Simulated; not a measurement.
# Lattice vibrations of RbCl along high-symmetry lines

RbCl in the cubic space group Fm3̄m, with a = 6.548 Å. The phonons were computed with PBE by density-functional perturbation theory on 4 × 4 × 4 wavevectors (a plane-wave cutoff of 420 eV and 8 × 8 × 8 k-points). Acoustic and optical branches have colours of their own.

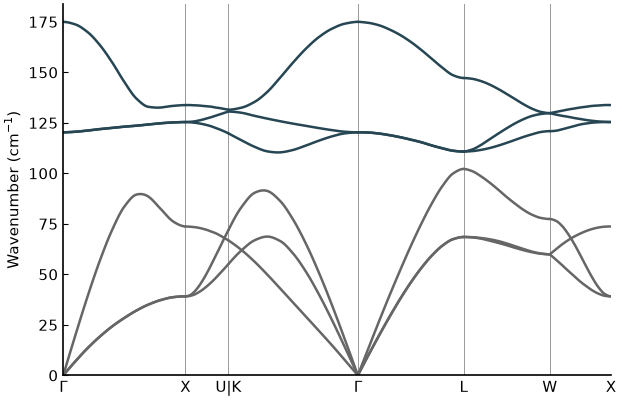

Six branches are drawn, three for each of the two atoms of the primitive cell. The highest frequency on these lines is 175 cm⁻¹, at Γ. Between 102 and 110 cm⁻¹ there are no modes; this gap parts the acoustic from the optical branches on these lines. Along Γ–X, for example, the two lowest branches coincide: they are the transverse acoustic pair, which reaches 39.1 cm⁻¹ at X. The slopes of the acoustic branches next to Γ give speeds of sound towards X of 1.4 km/s for the two transverse waves and 3.9 km/s for the longitudinal one. Close to Γ the long-range electric field of the longitudinal optical vibrations matters: towards X the highest mode starts at 175 cm⁻¹, while without that field no zone-centre mode would lie above 120 cm⁻¹.

Measured cost: 43 s on 4 threads of Intel Xeon 6975P-C (Granite Rapids), shared host (DFPT phonons, PBE, RbCl, 2 atoms, k-mesh 8×8×8, cutoff 420 eV, q-mesh 4×4×4).
